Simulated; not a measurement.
# Charge state −1 of H_O in MgO (Fm-3m), part 2 of 2

One charge state (−1) of a hydrogen on a lattice site in MgO (Fm-3m), run in a cell of 54 host atoms with 1 O taken out and 1 H put in.

Plane-wave PAW DFT, PBEsol; relaxation and single points of a defect supercell at fixed charge in a uniform background.

So far: The structure; Relaxing the atoms, PBEsol.

## 3. Levels and charges at this geometry

Level of this step: plane-wave PAW DFT, PBEsol; single point of a charged defect supercell on the structure relaxed with PBEsol; PAW set soft_1.

The relaxed structure is kept and the sampling changed to a 2×2×2 shifted mesh. This run also reports how far each state near the gap is spread.

The sampling is now a 2×2×2 shifted mesh.

The input, qm1.point/input.yaml:

```yaml
crystal:
  checkpoint: "../qm1.relax_smeared.run"
  host: checkpoint
total_charge: -1
basis:
  ecutwfc: 420
  xc_grid: 2
hamiltonian:
  xc: pbesol
  pseudopotentials: { kind: paw, paw: { folder: soft_1 }, xc_functional: pbe }
kpoints:
  mp_grid: { grid: [2, 2, 2], shift: [0.5, 0.5, 0.5] }
scf:
  occupations: { method: fermi_dirac, width: 0.01 }
  max_iter: 100
output:
  forces: true
  eigenvalues: true
  charged_corrections:
    epsilon: 3.24
    static_epsilon: 10.37
    defect_position: [0.5, 0.5, 0.5]
  eigenstates: { localisation: true }
  populations: true
  band_densities: [{ bands: [v1, v1] }, { bands: [c1, c1] }]
  write_density: true
  write_potential: true
  volumetric_format: npy
checkpoint:
  read: "../qm1.relax_smeared.run"
  write: "../qm1.point.run"
  compress: false
  write_wavefunctions: false
  write_every: 100000
```

Run with:

```sh
$ dft run input.yaml --threads 4 --pin off --max-ram 7536MiB --backend cpu --events-out ev --progress --plain --runs-dir out
```

Numbers of over 12 decimals in the logs are rounded to 6 here.

What it wrote:

```text
[...]
Warning: the atoms were moved onto the symmetric positions of the space group found under crystal.symmetry.tolerance 1.0e-5 (fractional; [...]
Warning: at least one further symmetry operation maps every atom of the structure, as the run holds it, onto an atom to within 2.55e-5 (fractional), and is not used: no operation is sought that the atoms, as the run holds them, miss by more than 2.00e-5, [...]
Warning: 2 further operations each map every atom onto an atom to within the bar at which the run's group was sought, crystal.symmetry.tolerance = 1.0e-5 (fractional) or twice it, and were not used: together with those that the run uses (2 unitary) they do [...]
Warning: crystal.symmetry: narrowed to the stabiliser of the k-point mesh — unitary ops 2 → 1; [...]
Warning: checkpoint.read: the run can stay near the saved state's solution: 46 site(s) moved relative to the saved geometry (max |Δs| = 8.052e-6 fractional); [...]
crystal.checkpoint: the structure is that of <dir>, a `relax` run, at its step 5: its result, under pbesol at a charge of -1 e; 54 atoms read, 0 with a starting moment; crystal.structure_sha256 for this input is
[...]
Crystal: 54 atoms, lattice volume = 505.423 Å³
Basis set: ecut = 420 eV, 9841 PW (Γ), exchange–correlation on 120×120×120 points (8 copies of the dense FFT grid, shifted against one another)
Bands: 268, of which v1, the nominal top of the filled ones, is band 214 counted from 1 (213 counted from 0)
Symmetry: 1 space group operations
k-points: 4 of 8 (time reversal used)
[...]
iter 1 solved again at ethr=2.05e-4 eV; its pass at ethr=3.10e-3 eV (dr2=8.78e-1 eV) is discarded
[...]
SCF iter   7: F=-66284.642959 eV  HF=-66284.642959 eV  |F-HF|=1.38e-8  |Δ(HF+E_count)|=   1.49e-7  Δρ=2.49e-6  dr2=2.91e-8  ethr=2.34e-11  ⟨swp⟩=16.8  Hψ=8951  notcnv=0
SCF 1 converged in 7 iterations: F = -66284.642959 eV  dr2 = 2.91e-8
[...]
SCF converged after 7 iterations
Free energy (F): -66284.642959 eV
[...]
Internal energy: -66284.642959 eV  (E = F + TS)
E sigma→0 (E₀):  -66284.642959 eV
Fermi energy:    13.762643 eV
[...]
--- Forces (eV/Å), atoms counted from 1 ---
  atom   1  Mg     0.00002248     0.00022301    -0.00001055
  atom   2  O     -0.02488401    -0.02489210    -0.02494899
  [... 13 atoms left out ...]
  atom  16  O      0.25593308    -0.25599445     0.00010326
  [... 9 atoms left out ...]
  atom  26  O     -0.24307437    -0.24304867    -0.08225698
  [... 1 atom left out ...]
  atom  28  H     -0.00016537     0.00057944     0.00037856
  atom  29  Mg     0.09177567     0.09190391     0.62522374
  [... 2 atoms left out ...]
  atom  32  O     -0.00002653    -0.25605021     0.25610450
  atom  33  Mg     0.09187781     0.62555673     0.09194565
  [... 1 atom left out ...]
  atom  35  Mg    -0.62521013    -0.09195658    -0.09181285
  [... 9 atoms left out ...]
  atom  45  Mg     0.62598272     0.09196682     0.09194668
  [... 1 atom left out ...]
  atom  47  Mg    -0.09196348    -0.62517385    -0.09192917
  [... 3 atoms left out ...]
  atom  51  Mg    -0.09198221    -0.09188727    -0.62596986
  [... 3 atoms left out ...]
  max |Σ_I F_I| component: 7.88e-6 eV/Å
--- Charged-cell corrections in eV (Makov–Payne, q = -1.000 e, ε = 3.240 of the electrons, 10.370 with the ions) ---
[...]
E_corr1          = +0.805746  (monopole, q²α_M/2εL)
  F Makov-Payne    = n/a  (the rows are of the electrons' constant alone; dft place-levels tells what screens the charge)
[...]
--- Band table (eV) ---
[...]
[... further k-points left out ...]
--- Löwdin populations: 54 sites ---
  site symbol       q [e]
     0     Mg      8.4945
     1      O      7.3957
  [... 13 atoms left out ...]
    15      O      7.3914
  [... 9 atoms left out ...]
    25      O      7.3915
  [... 1 atom left out ...]
    27      H      1.6362
    28     Mg      8.5363
  [... 2 atoms left out ...]
    31      O      7.3914
    32     Mg      8.5363
  [... 1 atom left out ...]
    34     Mg      8.5363
  [... 9 atoms left out ...]
    44     Mg      8.5363
  [... 1 atom left out ...]
    46     Mg      8.5363
  [... 3 atoms left out ...]
    50     Mg      8.5363
  [... 3 atoms left out ...]
  spilling = 0.009773 (of n_electrons = 428.000000)
--- Band densities, each state counted as filled ---
  window                                       electrons  max residual (eV)  cut levels
  bands: [v1, v1]                               2.000000             2.9e-9           0
  bands: [c1, c1]                               2.000000             3.7e-4           0
```

Wall time 32 s (4 threads of Arm Neoverse V2, shared host); peak memory 2.6 GiB; 2 min of CPU time.

Under PBEsol at a 2×2×2 shifted mesh the largest force component on this structure is 0.63 eV/Å, so it isn't at rest in these settings.

From eigenstates.tsv, first k-point; energies on the run's zero. The participation number counts the atoms that a state is spread over, of 54; bands count from 0.

```tsv
spin	band	energy (eV)	occupation	participation	largest share on	share
both	208	7.415	2.00	24.6	O26	0.07
both	209	7.415	2.00	24.6	O22	0.06
both	210	7.439	2.00	21.1	H28	0.14
both	211	7.660	2.00	27.1	O2	0.06
both	212	7.660	2.00	27.1	O12	0.06
both	213	12.918	2.00	52.7	H28	0.03
both	214	14.242	0.00	24.7	H28	0.14
both	215	14.606	0.00	13.4	H28	0.21
both	216	14.606	0.00	13.4	H28	0.21
both	217	15.148	0.00	43.1	H28	0.08
both	218	15.427	0.00	51.9	O2	0.03
```

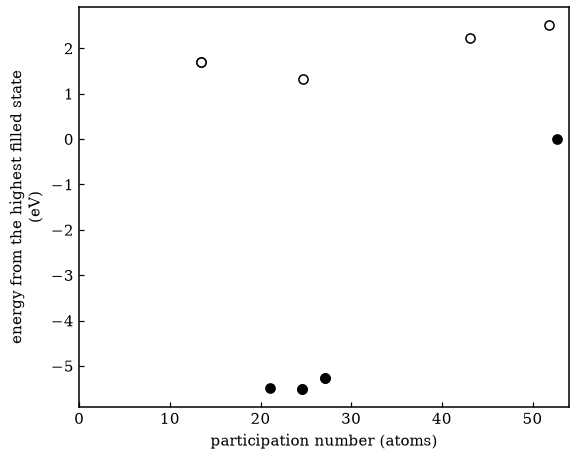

States next to the filling edge at the first k-point: energy against spread. Filled marks are occupied, open marks empty.

Under PBEsol at the first k-point of a 2×2×2 shifted mesh, the highest filled state is spread over 53 of 54 atoms, and the lowest empty one, 1.32 eV above it, is spread over 25 of 54 atoms.

Valence electrons by atom (Löwdin), nearest atoms first, with the excess over far atoms of the same element, which can also hold differences between inequivalent host sites (the log counts sites from 0):

```tsv
atom	distance from the centre (Å)	electrons	excess
H28	0.01	1.636	-
Mg33	2.20	8.536	0.028
Mg51	2.20	8.536	0.028
Mg35	2.20	8.536	0.028
Mg45	2.21	8.536	0.028
Mg29	2.21	8.536	0.028
Mg47	2.21	8.536	0.028
O32	2.94	7.391	-0.007
```

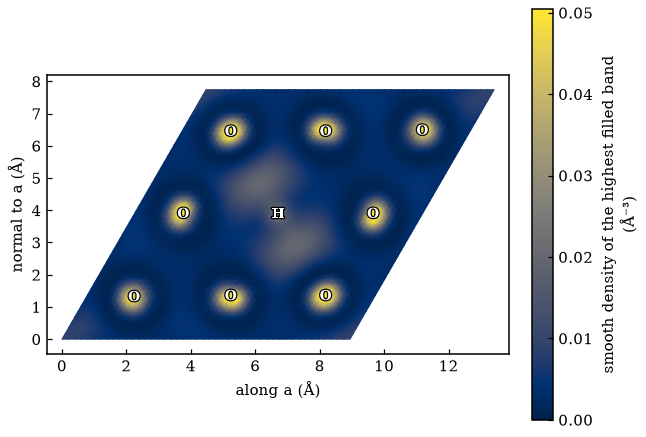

Smooth density of the highest filled band in the ac plane at fractional y = 0.500, through the centre, with atoms of O and H within 0.45 Å of it.

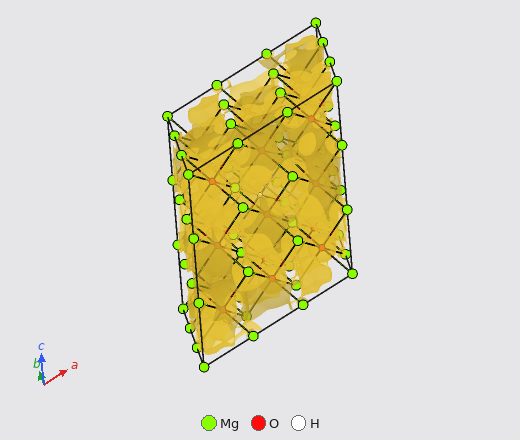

Surface of smooth density of the highest filled band = 0.0033 Å⁻³, which holds about 70 % of the integral of its size. Bonds to atoms that aren't drawn are left out. H lies hidden behind other atoms in this view.

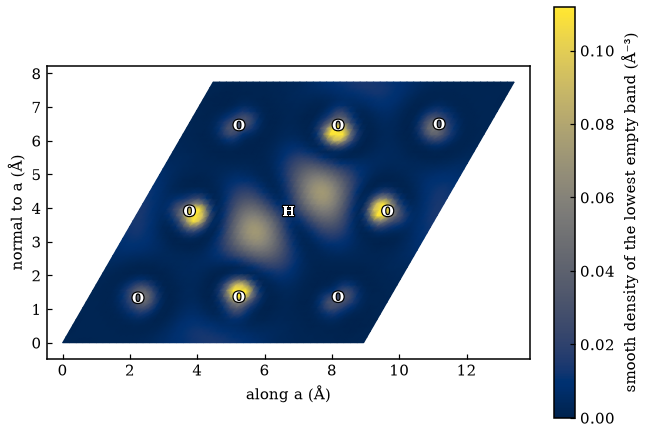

Smooth density of the lowest empty band in the ac plane at fractional y = 0.500, through the centre, with atoms of O and H within 0.45 Å of it.

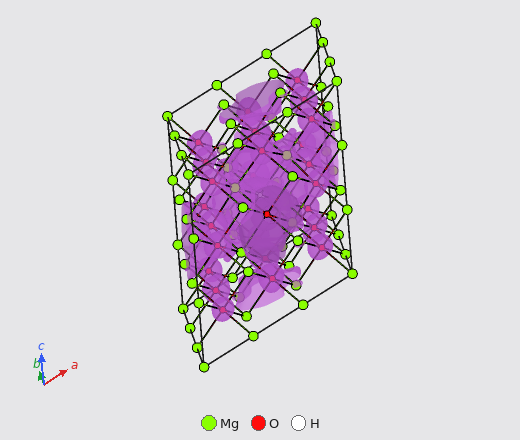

Surface of smooth density of the lowest empty band = 0.0041 Å⁻³, which holds about 70 % of the integral of its size. Bonds to atoms that aren't drawn are left out. H lies hidden behind other atoms in this view.

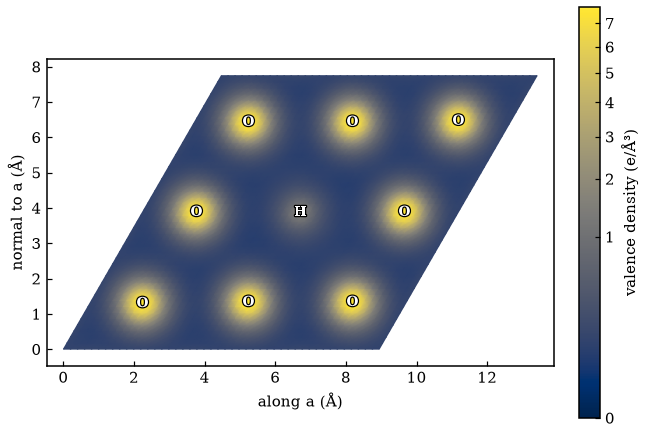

Valence density in the ac plane at fractional y = 0.500, through the centre, with atoms of O and H within 0.45 Å of it. It is the smooth field of the valence electrons, not physical close to the nuclei. The colour scale is stretched toward low values.

From the caveats of place-levels on the PBEsol run of this state at a 2×2×2 shifted mesh, each cut to its opening words:

- charge −1: it parts from the run at its places by a charge that spreads by about 2.7 Å along one vector (1.3 Å or more is wide), by its potential at epsilon 3.24, taken [...]
- charge −1: a band-filling correction moves a carrier to the host's band edge, which changes its energy by -1.843 eV
- charge −1: its alignment with the host at atomic sites is doubtful: the cell is too small to show whether the defect's potential has decayed: take a larger one
- charge −1: the host's ions (past the first shell or, of a walk that freed a part, those that it held) aren't shown at rest: they stand up to 0.036 Å off their sites, 0.80 [...]

## 4. What came out

```json
{"charge": "−1", "total moment": "none, the run has no spin polarisation", "energy gained in the first finished relaxation of this state as set up": "1.35 eV, from the randomly displaced start", "largest displacement from the ideal sites": "0.10 Å", "neighbours of H28": "Mg 2.21, Mg 2.21, Mg 2.21, Mg 2.21, Mg 2.21, Mg 2.21 Å", "move of H28 off its site": "0.00 Å", "highest filled state at the first k-point": "spread over 53 of 54 atoms", "lowest empty state at the first k-point": "1.32 eV above it, spread over 25 of 54 atoms"}
```

In words: At charge −1 the cell relaxes by 1.35 eV from its start (a figure that depends in part on that start) in its first finished relaxation; after the last one (PBEsol) atoms stand up to 0.10 Å from the ideal sites; at the first k-point the highest filled state is spread over 53 of 54 atoms and the lowest empty one lies 1.32 eV above it. place-levels (PBEsol) holds charge −1 at 0 μB, and puts (+1/−1) at 4.63 eV (with band filling) above the valence top, with a gap of 4.62 eV. The energy fell by 1.349 eV from the randomly displaced start; against the sites as typed, Mg45 ends farthest off, by 0.10 Å, once the mean shift is taken out. Against a neutral run at the same places, place-levels reads the difference in charge as wide (2.72 Å where it is widest against the cell, wide from 1.26 Å); the carrier so read can be that of either run. Under PBEsol at a 2×2×2 shifted mesh, the place-levels run that reads this state adds a band-filling term of -1.84 eV, which it does where it finds carriers beyond a band edge of the host. Limits: the images are only 8.9 Å apart; PBEsol makes the gap too small and tends to spread out bound carriers; force components of up to 0.63 eV/Å remain in a run at the final settings.

[Logs are printed without paths, hosts, clocks, repeated set-up lines and the standing remarks that a program may print on its own settings, such as how far it seeks lower states.]

[Hosts, paths, dates, database ids (printed as entryN), source tags and the programs' standing remarks are cut or masked in the printed files.]

[A defect's name tells the site on which it was built; relaxed atoms can leave that site.]

[For some hosts the program warned that the k-mesh of the response run may be too coarse for force constants and the static dielectric constant; such warnings are not shown here.]
